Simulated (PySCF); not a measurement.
# 1,1,2,2-tetrabromoethane (C₂H₂Br₄): electronic excitations at several levels of theory

How much do the electronic excitations of 1,1,2,2-tetrabromoethane (C₂H₂Br₄) (`BrC(Br)C(Br)Br`) depend on the level of theory, and what does each level cost?

Programs: PySCF 2.14.0, with density-fitted response routines of our own. Each step states its level of theory. These are calculated values for one molecule in the gas phase, unless marked as measured. Atoms are numbered from 0 throughout.

**Experimental background.**

Muller, Mokrushina, Arlt, J. Chem. Eng. Data 57 (2012) 1231, supporting information reports: dipole moment (phase not stated) 1.3 D.

How close the calculation comes is told below.

## 1. Starting geometry

8 atoms, charge 0, multiplicity 1; geometry from: MMFF94s. The atoms were then displaced at random by about 0.03 Å, so the start is not that level's minimum.

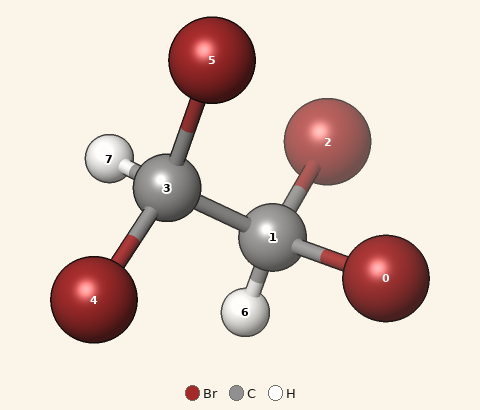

As it starts; bromine red, carbon grey, hydrogen white, atoms numbered.

## 2. Geometry optimisation at PBE0-D3(BJ)/def2-SVP

Job settings and geometry (Å):

```
{"job": {"xc": "PBE0", "basis": "def2-SVP", "d3": "d3bj", "grid": 1, "shake": 0.03, "kind": "geom"}, "charge": 0, "multiplicity": 1}
Br    -1.317190     1.728380     0.363580
C     -0.705090     0.094640    -0.329800
Br    -1.976780    -1.375980     0.034430
C      0.820880    -0.216410     0.129930
Br     2.022770     0.949900    -0.726660
Br     0.926100    -0.261950     2.072640
H     -0.699080     0.199540    -1.412650
H      1.066620    -1.203770    -0.215170
```

Started as:

```sh
$ OMP_NUM_THREADS=1 python probes_run.py task.json out
```

The driver reads the jobs from task.json and runs them one after another.

Log:

```text
step   0  E = -10371.44564732  max force = 0.053072
step   1  E = -10371.45184244  max force = 0.027894
step   2  E = -10371.45406562  max force = 0.002544
step   3  E = -10371.45423659  max force = 0.001796
step   4  E = -10371.45425710  max force = 0.000386
step   5  E = -10371.45426144  max force = 0.000158
optimisation converged
```

It took 2.9 min on 1 thread of Intel Xeon Platinum 8175M at 2.50GHz, shared host; peak memory 0.96 GiB.

Relaxation path:

| step | energy from step 0 (eV) | largest force component (eV/Å) |
| --- | --- | --- |
| 0 | 0.0000 | 2.7291 |
| 1 | -0.1686 | 1.4344 |
| 2 | -0.2291 | 0.1308 |
| 3 | -0.2337 | 0.0924 |
| 4 | -0.2343 | 0.0198 |
| 5 | -0.2344 | 0.0081 |

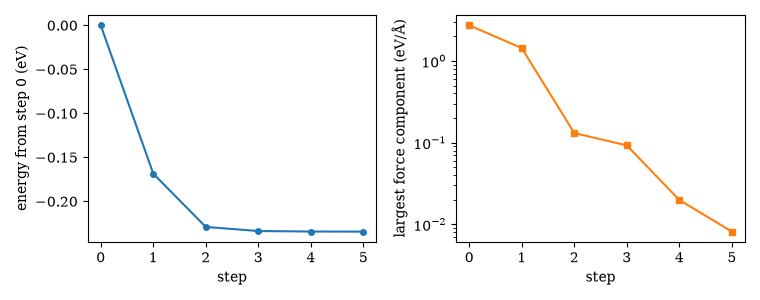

Energy and largest force along the relaxation.

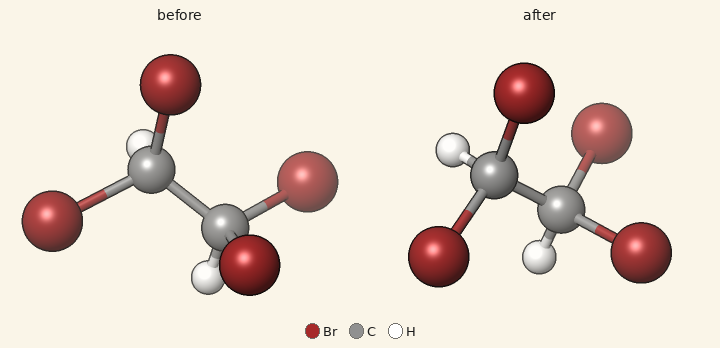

Before and after, at one scale.

Close pairs (by a distance rule), those that changed most:

| bond | before (Å) | after (Å) | change (Å) |
| --- | --- | --- | --- |
| C1–C3 | 1.624 | 1.519 | -0.105 |
| C3–Br4 | 1.881 | 1.936 | +0.055 |
| Br0–C1 | 1.877 | 1.924 | +0.046 |
| C1–Br2 | 1.978 | 1.936 | -0.042 |
| C3–Br5 | 1.946 | 1.924 | -0.023 |
| C3–H7 | 1.074 | 1.097 | +0.022 |
| C1–H6 | 1.088 | 1.097 | +0.009 |

The end geometry stands in the next job.

| at the end point | value |
| --- | --- |
| point group (found at 0.08 Å tolerance) | C2 |
| rotational constants (GHz, main isotopes) | 0.694, 0.452, 0.377 |
| dipole moment (D) | 1.42 |

## 3. Ultraviolet spectrum: CAM-B3LYP/def2-SVPD

Job settings and geometry (Å):

```
{"job": {"kind": "uv", "xc": "CAM-B3LYP", "basis": "def2-SVPD", "ip": true}, "charge": 0, "multiplicity": 1}
Br    -1.191836     1.679106     0.888727
C     -0.744165    -0.009682     0.083774
Br    -1.294924    -1.502866     1.186762
C      0.726094    -0.145612    -0.271555
Br     1.178277     1.094125    -1.688571
Br     1.905438     0.029122     1.238000
H     -1.336387    -0.082446    -0.836257
H      0.895727    -1.147399    -0.684579
```

Method: TDDFT CAM-B3LYP/def2-SVPD, vertical, gas phase, core orbitals frozen in the response.

Log:

```text
coarse grid: 44632 points
cycle   1  E = -10373.0691668580  dE = -3.472e+00  |g| = 6.491e-01  |ddm| = 3.843e+00
cycle   2  E = -10372.9070744256  dE =  1.621e-01  |g| = 1.052e+00  |ddm| = 2.586e+00
cycle   3  E = -10373.1868261675  dE = -2.798e-01  |g| = 7.921e-02  |ddm| = 1.443e+00
cycle   4  E = -10373.1874345171  dE = -6.083e-04  |g| = 2.843e-02  |ddm| = 1.325e-01
cycle   5  E = -10373.1875943889  dE = -1.599e-04  |g| = 3.133e-03  |ddm| = 5.944e-02
cycle   6  E = -10373.1876003305  dE = -5.942e-06  |g| = 1.274e-03  |ddm| = 1.353e-02
final grid: 85456 points
cycle   7  E = -10373.1875333535  dE = -3.842e-07  |g| = 1.033e-03  |ddm| = 3.932e-03
cycle   8  E = -10373.1875333996  dE = -4.605e-08  |g| = 9.522e-04  |ddm| = 2.247e-03
cycle   9  E = -10373.1875335060  dE = -1.065e-07  |g| = 1.295e-04  |ddm| = 1.052e-03
cycle  10  E = -10373.1875335109  dE = -4.888e-09  |g| = 5.167e-05  |ddm| = 2.508e-04
cycle  11  E = -10373.1875335121  dE = -1.219e-09  |g| = 1.010e-05  |ddm| = 1.664e-04
cycle  12  E = -10373.1875335122  dE = -9.095e-12  |g| = 2.494e-06  |ddm| = 2.137e-05
converged SCF energy = -10373.1875335122

Static polarisability (au): isotropic 108.489, principal 97.410 104.264 123.791

Singlet excitations
state   eV       nm        f      main configurations
  1   5.5469    223.5   0.01755   H-1->L 0.52, H->L+1 0.22
  2   5.5601    223.0   0.01055   H->L 0.68, H-1->L+1 0.10
  3   5.6433    219.7   0.00239   H-2->L 0.69, H-3->L+1 0.13
  4   5.7114    217.1   0.00302   H-1->L+1 0.33, H-3->L 0.30, H-4->L+1 0.12
  5   5.7242    216.6   0.00178   H->L+1 0.37, H-4->L 0.17, H-3->L+1 0.12
  6   5.9554    208.2   0.00003   H-5->L 0.40, H-2->L+2 0.17, H-2->L+1 0.10
  7   6.0609    204.6   0.00599   H-3->L+1 0.30, H-7->L 0.18, H-1->L 0.10
  8   6.1180    202.7   0.00044   H-4->L+1 0.31, H-6->L 0.21, H-5->L 0.09
  9   6.5630    188.9   0.00366   H-2->L+1 0.65, H-5->L 0.10, H-1->L+1 0.10
 10   6.6501    186.4   0.00102   H-3->L 0.42, H-1->L+1 0.24, H-2->L+1 0.10

Triplet excitations (Tamm-Dancoff, eV): 4.8939 4.8991 5.0486 5.1083
Vertical ionisation energy (delta-SCF) = 10.3357 eV
Vertical electron affinity (delta-SCF) = -0.0557 eV
```

Run time: 6.9 min. Hardware: 1 thread of Intel Xeon Platinum 8175M at 2.50GHz, shared host; peak memory 1 GiB.

The orbitals next to the gap, with their largest atomic shares:

| orbital | eV | atoms |
| --- | --- | --- |
| HOMO−3 | -10.00 | Br4 38 %, Br2 37 %, Br0 6 % |
| HOMO−2 | -9.73 | Br5 43 %, Br0 43 %, C3 4 % |
| HOMO−1 | -9.60 | Br5 26 %, Br0 26 %, Br2 22 % |
| HOMO | -9.52 | Br0 26 %, Br5 26 %, Br2 22 % |
| LUMO | -0.51 | Br5 24 %, Br0 24 %, C3 14 % |
| LUMO+1 | -0.39 | Br2 34 %, Br4 34 %, C1 14 % |
| LUMO+2 | 0.59 | Br0 34 %, Br5 33 %, C1 11 % |

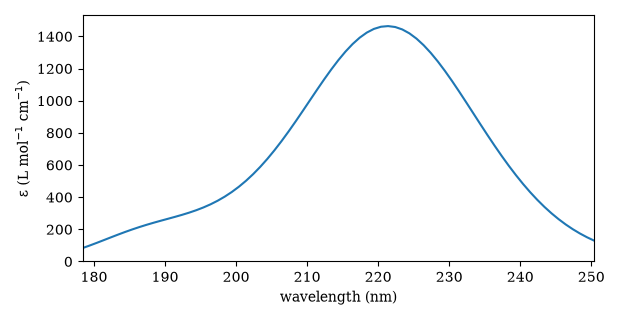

Absorption spectrum: each of the 10 states is a Gaussian band of 0.4 eV half-width at 1/e. Beyond the last state computed it falls off for lack of states.

Ground-state properties from the same run:

| property | computed | measured |
| --- | --- | --- |
| dipole moment (D) | 1.32 | 1.30 |
| polarisability (Å³) | 16.08 | – |
| HOMO–LUMO gap (eV) | 9.01 | – |
| −ε(HOMO) (eV) | 9.52 | – |

Measured: unstated (gas or solution; conformer average); Muller, Mokrushina, Arlt, J. Chem. Eng. Data 57 (2012) 1231, supporting information.

## 4. Ultraviolet spectrum: wB97X-D/def2-SVPD

Same as in step 3 but for these lines:

```diff
@@ -1,2 +1,2 @@
-{"job": {"kind": "uv", "xc": "CAM-B3LYP", "basis": "def2-SVPD", "ip": true}, "charge": 0, "multiplicity": 1}
+{"job": {"kind": "uv", "xc": "wB97X-D", "basis": "def2-SVPD", "ip": true}, "charge": 0, "multiplicity": 1}
 Br    -1.191836     1.679106     0.888727
```

With the program's defaults for keys left out, this is: TDDFT wB97X-D/def2-SVPD, vertical, gas phase, core orbitals frozen in the response.

Log:

```text
coarse grid: 44632 points
cycle   1  E = -10372.7989713340  dE = -3.450e+00  |g| = 6.922e-01  |ddm| = 3.954e+00
cycle   2  E = -10372.6683252996  dE =  1.306e-01  |g| = 1.044e+00  |ddm| = 2.748e+00
cycle   3  E = -10372.9417087041  dE = -2.734e-01  |g| = 6.505e-02  |ddm| = 1.487e+00
cycle   4  E = -10372.9424287240  dE = -7.200e-04  |g| = 2.768e-02  |ddm| = 1.494e-01
cycle   5  E = -10372.9426007814  dE = -1.721e-04  |g| = 3.828e-03  |ddm| = 6.632e-02
cycle   6  E = -10372.9426144167  dE = -1.364e-05  |g| = 1.298e-03  |ddm| = 2.211e-02
cycle   7  E = -10372.9426151659  dE = -7.491e-07  |g| = 4.220e-04  |ddm| = 4.113e-03
final grid: 85456 points
cycle   8  E = -10372.9425660458  dE = -1.074e-06  |g| = 8.431e-04  |ddm| = 9.945e-03
cycle   9  E = -10372.9425660808  dE = -3.500e-08  |g| = 7.279e-04  |ddm| = 2.571e-03
cycle  10  E = -10372.9425661539  dE = -7.301e-08  |g| = 1.441e-04  |ddm| = 9.493e-04
cycle  11  E = -10372.9425661599  dE = -5.999e-09  |g| = 5.223e-05  |ddm| = 3.031e-04
cycle  12  E = -10372.9425661611  dE = -1.201e-09  |g| = 6.783e-06  |ddm| = 1.738e-04
cycle  13  E = -10372.9425661611  dE = -4.366e-11  |g| = 3.144e-06  |ddm| = 2.895e-05
converged SCF energy = -10372.9425661611

Static polarisability (au): isotropic 108.748, principal 97.660 104.523 124.059

Singlet excitations
state   eV       nm        f      main configurations
  1   5.5839    222.0   0.01744   H-1->L 0.53, H->L+1 0.21
  2   5.5978    221.5   0.01081   H->L 0.69, H-1->L+1 0.10
  3   5.6786    218.3   0.00288   H-2->L 0.69, H-3->L+1 0.14
  4   5.7494    215.6   0.00285   H-1->L+1 0.33, H-3->L 0.31, H-4->L+1 0.12
  5   5.7633    215.1   0.00172   H->L+1 0.38, H-4->L 0.17, H-3->L+1 0.12
  6   5.9919    206.9   0.00007   H-5->L 0.41, H-2->L+2 0.16, H-6->L 0.11
  7   6.1075    203.0   0.00559   H-3->L+1 0.30, H-7->L 0.18, H-1->L 0.10
  8   6.1626    201.2   0.00039   H-4->L+1 0.31, H-6->L 0.22, H-5->L 0.09
  9   6.5793    188.4   0.00361   H-2->L+1 0.65, H-5->L 0.10, H-1->L+1 0.10
 10   6.6864    185.4   0.00101   H-3->L 0.40, H-1->L+1 0.24, H-5->L 0.11

Triplet excitations (Tamm-Dancoff, eV): 4.9513 4.9577 5.1032 5.1660
Vertical ionisation energy (delta-SCF) = 10.3130 eV
```

Run time: 5.8 min. Hardware: 1 thread of Intel Xeon Platinum 8175M at 2.50GHz, shared host; peak memory 1.1 GiB.

This run: HOMO -10.08 eV, LUMO 0.14 eV; lowest singlet 5.58 eV.

## 5. TDDFT and polarisability: LC-wPBE/def2-SVPD

Same as in step 4 but for these lines:

```diff
@@ -1,2 +1,2 @@
-{"job": {"kind": "uv", "xc": "wB97X-D", "basis": "def2-SVPD", "ip": true}, "charge": 0, "multiplicity": 1}
+{"job": {"kind": "uv", "xc": "LC-wPBE", "basis": "def2-SVPD", "ip": true}, "charge": 0, "multiplicity": 1}
 Br    -1.191836     1.679106     0.888727
```

Method: TDDFT LC-wPBE/def2-SVPD, vertical, gas phase, core orbitals frozen in the response.

Log:

```text
coarse grid: 44632 points
cycle   1  E = -10371.0766812369  dE = -3.341e+00  |g| = 8.068e-01  |ddm| = 4.005e+00
cycle   2  E = -10370.9968599911  dE =  7.982e-02  |g| = 1.039e+00  |ddm| = 2.810e+00
cycle   3  E = -10371.2635961431  dE = -2.667e-01  |g| = 8.774e-02  |ddm| = 1.489e+00
cycle   4  E = -10371.2648885388  dE = -1.292e-03  |g| = 3.833e-02  |ddm| = 1.901e-01
cycle   5  E = -10371.2652866591  dE = -3.981e-04  |g| = 5.712e-03  |ddm| = 1.058e-01
cycle   6  E = -10371.2653199579  dE = -3.330e-05  |g| = 1.925e-03  |ddm| = 3.423e-02
cycle   7  E = -10371.2653218905  dE = -1.933e-06  |g| = 5.505e-04  |ddm| = 6.742e-03
final grid: 85456 points
cycle   8  E = -10371.2652938931  dE = -2.155e-07  |g| = 2.634e-04  |ddm| = 4.062e-03
cycle   9  E = -10371.2652939289  dE = -3.573e-08  |g| = 1.357e-04  |ddm| = 9.902e-04
cycle  10  E = -10371.2652939360  dE = -7.141e-09  |g| = 5.050e-05  |ddm| = 3.029e-04
cycle  11  E = -10371.2652939386  dE = -2.572e-09  |g| = 3.046e-05  |ddm| = 2.383e-04
cycle  12  E = -10371.2652939389  dE = -3.056e-10  |g| = 5.742e-06  |ddm| = 8.006e-05
converged SCF energy = -10371.2652939389

Static polarisability (au): isotropic 105.466, principal 95.036 101.441 119.920

Singlet excitations
state   eV       nm        f      main configurations
  1   5.8132    213.3   0.01255   H-1->L 0.44, H->L+1 0.15, H-3->L+1 0.12
  2   5.8414    212.3   0.00873   H->L 0.52, H-1->L+1 0.12
  3   5.9118    209.7   0.00109   H-2->L 0.50, H-3->L+1 0.17
  4   5.9549    208.2   0.00073   H-3->L 0.26, H-1->L+1 0.23, H-5->L+1 0.17
  5   5.9887    207.0   0.00146   H->L+1 0.24, H-2->L 0.16, H-5->L 0.15
  6   6.1917    200.2   0.00006   H-4->L 0.30, H-2->L+2 0.18, H-6->L 0.16
  7   6.2935    197.0   0.00546   H-7->L 0.22, H-3->L+1 0.17, H-4->L+1 0.09
  8   6.3260    196.0   0.00024   H-5->L+1 0.20, H-6->L 0.15, H-4->L 0.13
  9   7.4240    167.0   0.00900   H-2->L+1 0.53, H-1->L+1 0.15
 10   7.5390    164.5   0.02256   H->L+1 0.29, H-4->L+1 0.24, H-6->L+1 0.11

Triplet excitations (Tamm-Dancoff, eV): 5.0670 5.0752 5.2117 5.2500
Vertical ionisation energy (delta-SCF) = 10.8234 eV
```

It took 11 min on 1 thread of Intel Xeon Platinum 8175M at 2.50GHz, shared host; peak memory 0.92 GiB.

This run: HOMO -10.91 eV, LUMO 0.64 eV; lowest singlet 5.81 eV.

(Part 1 of 2 ends here.)
